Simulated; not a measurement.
**Geometry relaxation, with input and output: WI₂O₂ (part 1 of 3)**

System: WI₂O₂ (5 atoms in the cell).
Method: DFT BLYP + D3(BJ), scalar-relativistic, plane waves, PAW, no spin polarisation.

The structure derives from an entry of the Crystallography Open Database. Figures and captions count atoms from 1; the log counts them from 0 in places.

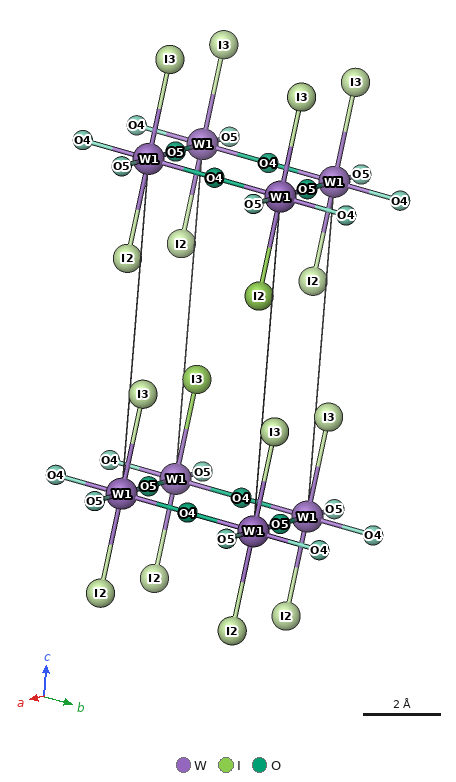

The starting structure (ball-and-stick view of the reduced cell, seen slightly off an axis; neighbours outside the cell are drawn fainter; atoms are numbered from 1 in the order of the input). An atom can appear more than once, as a periodic image.

**The input**
```yaml
crystal:
  lattice:
    - [-1.9019821696, 1.9026560771, 8.4071167878]
    - [1.9019821696, -1.9026560771, 8.4071167878]
    - [1.9019821696, 1.9026560771, -8.4071167878]
  atoms:
    - { symbol: W, position: [0.0, 0.0, 0.0] }
    - { symbol: I, position: [0.1611668448, 0.1611668448, 0.0] }
    - { symbol: I, position: [0.8388331552, 0.8388331552, 0.0] }
    - { symbol: O, position: [0.5, 0.0, 0.5] }
    - { symbol: O, position: [0.0, 0.5, 0.5] }
basis:
  ecutwfc: 420
  ecutrho_ratio: 4
kpoints:
  mp_grid: { grid: [8, 8, 8] }
hamiltonian:
  xc: blyp
  dispersion: d3bj
scf:
  occupations: { method: gaussian, width: 0.05 }
output:
  forces: true
  stress: true
  eigenvalues: true
relax:
  f_tol: 0.02
  max_steps: 40
  cell: { stress_tol: 0.2, fix: [volume] }
```

Run as:
```bash
dft run input.yaml --threads 4 --pin off --max-ram 8192MiB --backend cpu --events-out ev --progress --plain --runs-dir out
```

**What the program printed**
```
basis.fft_grid_basis auto: the FFT boxes are laid along the combinations [[1, 0, 1], [0, 1, 1], [0, 0, 1]] of the cell's own vectors, 3.805, 3.804 and 8.827 Å long. The dense box has 27×27×60 points. Along the cell's own vectors, as sized, it would have 60×60×60, 4.94 times as many. Of the 8 symmetry operations that the crystal satisfies within crystal.symmetry.tolerance (time reversal apart; of a slab, those that keep its plane) the dense box along the cell's own vectors carries 8, and the one as laid loses 6 of those. basis.fft_grid_basis: typed keeps the cell's own vectors: state it where this run's energies or levels are differenced outside the engine with another run's, or held beside a run that keeps those vectors.
Engine: dft, aarch64-unknown-linux-gnu
Pseudopotentials: kind: paw
Pseudopotential: W, paw, valence charge 14, recommended cutoff 420 eV (normal), W.paw
Pseudopotential: I, paw, valence charge 17, recommended cutoff 420 eV (normal), I.paw
Pseudopotential: O, paw, valence charge 6, recommended cutoff 420 eV (normal), O.paw
Functional definition: BLYP
  parameter beta = 0.0042
  parameter a = 0.04918
  parameter b = 0.132
  parameter c = 0.2533
  parameter d = 0.349
  exchange = b88_x(beta = beta)
  correlation = lyp_c(a = a, b = b, c = c, d = d)
Crystal: 5 atoms, lattice volume = 121.695 Å³
Basis set: ecut = 420 eV, 2377 PW (Γ), FFT grids on a1+a3, a2+a3, a3, exchange–correlation on 54×54×120 points (8 copies of the dense FFT grid, shifted against one another)
Bands: 36, of which v1, the nominal top of the filled ones, is band 30 counted from 1 (29 counted from 0)
Symmetry: 8 space group operations
Space group: Immm (ITA 71), of the structure as read, at distance tolerance 5.0e-5 Å
k-points: 95 of 512
Non-local potential: W, projectors of the file, l = 0: 3, l = 1: 2, l = 2: 2, l = 3: 1
Non-local potential: I, projectors of the file, l = 0: 2, l = 1: 2, l = 2: 2, l = 3: 2
Non-local potential: O, projectors of the file, l = 0: 2, l = 1: 2, l = 2: 1
PAW form: soft (Blöchl's): semilocal exchange-correlation on the pseudo side does not see the compensation charge
PAW frozen core: W, regenerated for the run's functional, and the local potential with it (the file was generated under x = pbe(κ = 0.804, μ = 0.2195149727645171), c = pbe(β = 0.06672455060314922))
PAW frozen core: I, regenerated for the run's functional, and the local potential with it (the file was generated under x = pbe(κ = 0.804, μ = 0.2195149727645171), c = pbe(β = 0.06672455060314922))
PAW frozen core: O, regenerated for the run's functional, and the local potential with it (the file was generated under x = pbe(κ = 0.804, μ = 0.2195149727645171), c = pbe(β = 0.06672455060314922))
PAW one-centre angular grid: W, 590 points (default); XC on 64 Gauss nodes
PAW one-centre angular grid: I, 590 points (default); XC on 64 Gauss nodes
PAW one-centre angular grid: O, 110 points (default); XC on 64 Gauss nodes
Initial density: superposition of atomic densities (neutral atoms: chi_scale 0, normalization atom), corrected by the library's trained network
Initial wavefunctions: pseudopotential atomic-orbital guess
Functional: x = b88, c = lyp
SCF iter   1: F=—  HF=-26613.631094 eV  |F-HF|=—  |Δ(HF+E_count)|=         —  Δρ=1.36e-2  dr2=3.90e-1  ethr=1.77e-3  ⟨swp⟩=7.5  Hψ=15278  notcnv=0  defer=4
preconditioner: auto → LDOS  [metal: Δε(μ)=0.023 eV  Ē_g=10.225 eV  σ=0.050 eV  W_gap=0.25  n_scr=26 (ndim 8)  ℏωp=19.0 eV  f_vac=0.096  D(μ)=0.95/eV (n_scr^D=2)  β→1.0]
SCF iter   2: F=—  HF=-26614.994425 eV  |F-HF|=—  |Δ(HF+E_count)|=    1.36e0  Δρ=5.59e-2  dr2=1.30e1  ethr=6.51e-4  ⟨swp⟩=4.7  Hψ=8243  notcnv=0  defer=174  recentre
SCF iter   3: F=—  HF=-26613.585674 eV  |F-HF|=—  |Δ(HF+E_count)|=    1.41e0  Δρ=5.57e-3  dr2=9.78e-2  ethr=6.51e-4  ⟨swp⟩=4.2  Hψ=7107  notcnv=0  defer=87
SCF iter   4: F=—  HF=-26613.572443 eV  |F-HF|=—  |Δ(HF+E_count)|=   1.32e-2  Δρ=2.80e-3  dr2=7.83e-3  ethr=1.63e-4  ⟨swp⟩=2.0  Hψ=4479  notcnv=0  defer=175
SCF iter   5: F=—  HF=-26613.570955 eV  |F-HF|=—  |Δ(HF+E_count)|=   1.49e-3  Δρ=4.79e-4  dr2=1.67e-4  ethr=1.30e-5  ⟨swp⟩=2.0  Hψ=4820  notcnv=0  defer=175
SCF iter   6: F=—  HF=-26613.570939 eV  |F-HF|=—  |Δ(HF+E_count)|=   1.64e-5  Δρ=1.63e-4  dr2=2.40e-5  ethr=2.78e-7  ⟨swp⟩=2.0  Hψ=6002  notcnv=0  defer=175
SCF iter   7: F=—  HF=-26613.571081 eV  |F-HF|=—  |Δ(HF+E_count)|=   1.42e-4  Δρ=4.27e-5  dr2=8.49e-7  ethr=4.00e-8  ⟨swp⟩=2.0  Hψ=3511  notcnv=0  defer=175
SCF iter   8: F=—  HF=-26613.571082 eV  |F-HF|=—  |Δ(HF+E_count)|=   6.03e-7  Δρ=2.19e-5  dr2=5.45e-7  ethr=1.67e-10  ⟨swp⟩=13.0  Hψ=16766  notcnv=0
SCF iter   9: F=-26613.571082 eV  HF=-26613.571082 eV  |F-HF|=6.62e-10  |Δ(HF+E_count)|=   9.31e-8  Δρ=6.26e-6  dr2=2.42e-8  ethr=1.67e-10  ⟨swp⟩=3.6  Hψ=13130  notcnv=0
WARN: dispersion: an atom stands within reach of a switch of its C6 between two reference coordination numbers of its element: through that C6 alone, e_disp changes by 0.025 eV or more while the distances to its neighbours run over a stretch of 0.05 Å that contains this geometry (sites counted from 0 in the run's list of atoms or, in a supercell that it derives, in that cell's: here a list of 5) — site 0 (W): coordination number 6.474 (about 6.37 to 6.58 with every neighbour 0.05 Å farther or nearer), switch near 6.422 between the references 10.915 (weight 0.98) and 1.929 (weight 0.02), e_disp changing by some 0.24 eV. This is how the published method behaves, and the energy and the forces stay consistent. Where you compare this geometry's total energy with another's, compare their components.e_disp too, and, where the geometries are yours to choose, keep both on one side of the switch, which a site's coordination number tells: a relaxation that ends in reach of it can search the other side under relax.adjacent_minimum: search, except where no move that the cell, the constraints and the symmetry allow carries the atom there
SCF 1 converged in 9 iterations: F = -26613.571082 eV  dr2 = 2.42e-8
  greatest PAW one-centre occupation: 1.000 electrons in one spin orbital (limit 2), on the W atom at site 0 (counted from 0), in its partial waves of l = 0
relax step   1: F+E_penalty+E_count = -26613.57108172 eV  Δ(F+E_penalty+E_count) = +0.000e0 eV  max|allowed force component| = 2.999e-1 eV/Å  Δτ_max = 0.0000 Å  P = +2.591 GPa  Ω = 121.695 Å³  fix = [volume]  reactions: volume +2.591 GPa  (9 SCF iters, dr2 threshold 1.00e-7 eV, accepted)
Basis set: ecut = 420 eV, 2375 PW (Γ), FFT grids on a1+a3, a2+a3, a3, exchange–correlation on 54×54×120 points (8 copies of the dense FFT grid, shifted against one another)
Initial density: handed on by an earlier stage of this run
Initial wavefunctions: those handed on with the density
iter 1 solved again at ethr=1.44e-4 eV; its pass at ethr=3.10e-3 eV (dr2=8.64e-2 eV) is discarded
SCF iter   1: F=—  HF=-26613.726423 eV  |F-HF|=—  |Δ(HF+E_count)|=         —  Δρ=4.73e-3  dr2=7.27e-2  ethr=1.44e-4  ⟨swp⟩=1.7  Hψ=18057  notcnv=0
preconditioner: auto → LDOS  [metal: Δε(μ)=0.026 eV  Ē_g=9.976 eV  σ=0.050 eV  W_gap=0.28  n_scr=26 (ndim 8)  ℏωp=19.0 eV  f_vac=0.098  D(μ)=0.65/eV (n_scr^D=2)  β→1.0]
SCF iter   2: F=—  HF=-26614.024167 eV  |F-HF|=—  |Δ(HF+E_count)|=   2.98e-1  Δρ=2.34e-2  dr2=3.80e0  ethr=1.21e-4  ⟨swp⟩=4.6  Hψ=8688  notcnv=0  defer=18  recentre
SCF iter   3: F=—  HF=-26613.720636 eV  |F-HF|=—  |Δ(HF+E_count)|=   3.04e-1  Δρ=2.96e-3  dr2=2.17e-2  ethr=1.21e-4  ⟨swp⟩=3.6  Hψ=7743  notcnv=0  defer=169
SCF iter   4: F=—  HF=-26613.719066 eV  |F-HF|=—  |Δ(HF+E_count)|=   1.57e-3  Δρ=5.83e-4  dr2=4.47e-4  ethr=3.62e-5  ⟨swp⟩=2.0  Hψ=3643  notcnv=0  defer=169
SCF iter   5: F=—  HF=-26613.719166 eV  |F-HF|=—  |Δ(HF+E_count)|=   1.00e-4  Δρ=2.07e-4  dr2=6.71e-5  ethr=7.45e-7  ⟨swp⟩=2.0  Hψ=6037  notcnv=0  defer=169
SCF iter   6: F=—  HF=-26613.719174 eV  |F-HF|=—  |Δ(HF+E_count)|=   7.32e-6  Δρ=1.63e-4  dr2=3.28e-5  ethr=1.12e-7  ⟨swp⟩=2.0  Hψ=4500  notcnv=0  defer=169
SCF iter   7: F=—  HF=-26613.719168 eV  |F-HF|=—  |Δ(HF+E_count)|=   6.23e-6  Δρ=3.41e-5  dr2=1.08e-6  ethr=5.46e-8  ⟨swp⟩=2.0  Hψ=4523  notcnv=0  defer=169
SCF iter   8: F=-26613.719167 eV  HF=-26613.719167 eV  |F-HF|=8.58e-8  |Δ(HF+E_count)|=   1.11e-7  Δρ=9.28e-6  dr2=1.22e-7  ethr=8.33e-10  ⟨swp⟩=12.4  Hψ=14990  notcnv=0
WARN: dispersion: an atom stands within reach of a switch of its C6 between two reference coordination numbers of its element: through that C6 alone, e_disp changes by 0.025 eV or more while the distances to its neighbours run over a stretch of 0.05 Å that contains this geometry (sites counted from 0 in the run's list of atoms or, in a supercell that it derives, in that cell's: here a list of 5) — site 0 (W): coordination number 6.409 (about 6.30 to 6.52 with every neighbour 0.05 Å farther or nearer), switch near 6.422 between the references 1.929 (weight 0.72) and 10.915 (weight 0.28), e_disp changing by some 0.23 eV. This is how the published method behaves, and the energy and the forces stay consistent. Where you compare this geometry's total energy with another's, compare their components.e_disp too, and, where the geometries are yours to choose, keep both on one side of the switch, which a site's coordination number tells: a relaxation that ends in reach of it can search the other side under relax.adjacent_minimum: search, except where no move that the cell, the constraints and the symmetry allow carries the atom there
SCF 2 converged in 8 iterations: F = -26613.719167 eV  dr2 = 1.22e-7
relax step   2: F+E_penalty+E_count = -26613.71916731 eV  Δ(F+E_penalty+E_count) = -1.481e-1 eV  max|allowed force component| = 4.115e-1 eV/Å  Δτ_max = 0.0923 Å  P = +10.674 GPa  Ω = 121.695 Å³  fix = [volume]  reactions: volume +10.674 GPa  (8 SCF iters, dr2 threshold 5.00e-7 eV, accepted)
Basis set: ecut = 420 eV, 2415 PW (Γ), FFT grids on a1+a3, a2+a3, a3, exchange–correlation on 54×54×120 points (8 copies of the dense FFT grid, shifted against one another)
iter 1 solved again at ethr=1.55e-4 eV; its pass at ethr=3.10e-3 eV (dr2=9.29e-2 eV) is discarded
SCF iter   1: F=—  HF=-26613.362599 eV  |F-HF|=—  |Δ(HF+E_count)|=         —  Δρ=9.12e-3  dr2=8.98e-2  ethr=1.55e-4  ⟨swp⟩=1.7  Hψ=21538  notcnv=0
preconditioner: auto → LDOS  [insulator: Δε(μ)=0.091 eV  Ē_g=9.581 eV  σ=0.050 eV  W_gap=0.79  n_scr=34 (ndim 8)  ℏωp=19.0 eV  f_vac=0.108  D(μ)=0.43/eV (n_scr^D=2)  ε∞_Penn≈4.9  β→1.0]
SCF iter   2: F=—  HF=-26613.441833 eV  |F-HF|=—  |Δ(HF+E_count)|=   7.92e-2  Δρ=1.44e-2  dr2=7.91e-1  ethr=1.50e-4  ⟨swp⟩=3.9  Hψ=8211  notcnv=0  defer=15  recentre
SCF iter   3: F=—  HF=-26613.353805 eV  |F-HF|=—  |Δ(HF+E_count)|=   8.80e-2  Δρ=4.21e-3  dr2=1.97e-2  ethr=1.50e-4  ⟨swp⟩=3.5  Hψ=8486  notcnv=0  defer=173
SCF iter   4: F=—  HF=-26613.353431 eV  |F-HF|=—  |Δ(HF+E_count)|=   3.74e-4  Δρ=1.52e-3  dr2=3.39e-3  ethr=3.29e-5  ⟨swp⟩=2.2  Hψ=4735  notcnv=0  defer=176
SCF iter   5: F=—  HF=-26613.352911 eV  |F-HF|=—  |Δ(HF+E_count)|=   5.20e-4  Δρ=6.00e-4  dr2=5.55e-4  ethr=5.66e-6  ⟨swp⟩=2.0  Hψ=4588  notcnv=0  defer=176
SCF iter   6: F=—  HF=-26613.352849 eV  |F-HF|=—  |Δ(HF+E_count)|=   6.16e-5  Δρ=1.25e-4  dr2=1.77e-5  ethr=9.26e-7  ⟨swp⟩=2.0  Hψ=3658  notcnv=0  defer=176
SCF iter   7: F=—  HF=-26613.352959 eV  |F-HF|=—  |Δ(HF+E_count)|=   1.10e-4  Δρ=2.85e-5  dr2=4.53e-7  ethr=8.33e-10  ⟨swp⟩=11.9  Hψ=17997  notcnv=0
SCF iter   8: F=-26613.352959 eV  HF=-26613.352959 eV  |F-HF|=2.32e-8  |Δ(HF+E_count)|=   2.82e-7  Δρ=4.18e-6  dr2=3.73e-8  ethr=7.56e-10  ⟨swp⟩=4.0  Hψ=13885  notcnv=0
SCF 3 converged in 8 iterations: F = -26613.352959 eV  dr2 = 3.73e-8
relax step   3: F+E_penalty+E_count = -26613.35295920 eV  Δ(F+E_penalty+E_count) = +3.662e-1 eV  max|allowed force component| = 1.344e0 eV/Å  Δτ_max = 0.1965 Å  P = -6.244 GPa  Ω = 121.695 Å³  energy of the carried Pulay correction = -9.516e-17 eV  fix = [volume]  (8 SCF iters, dr2 threshold 5.00e-7 eV, rejected (line search))
Basis set: ecut = 420 eV, 2399 PW (Γ), FFT grids on a1+a3, a2+a3, a3, exchange–correlation on 54×54×120 points (8 copies of the dense FFT grid, shifted against one another)
iter 1 solved again at ethr=4.42e-5 eV; its pass at ethr=3.10e-3 eV (dr2=2.65e-2 eV) is discarded
```

Timing: the run behind this (5 atoms in its input) took 55 s on 4 threads of Arm Neoverse V2, with a peak memory of 0.68 GiB. The host was shared with other jobs. The program was a development build.
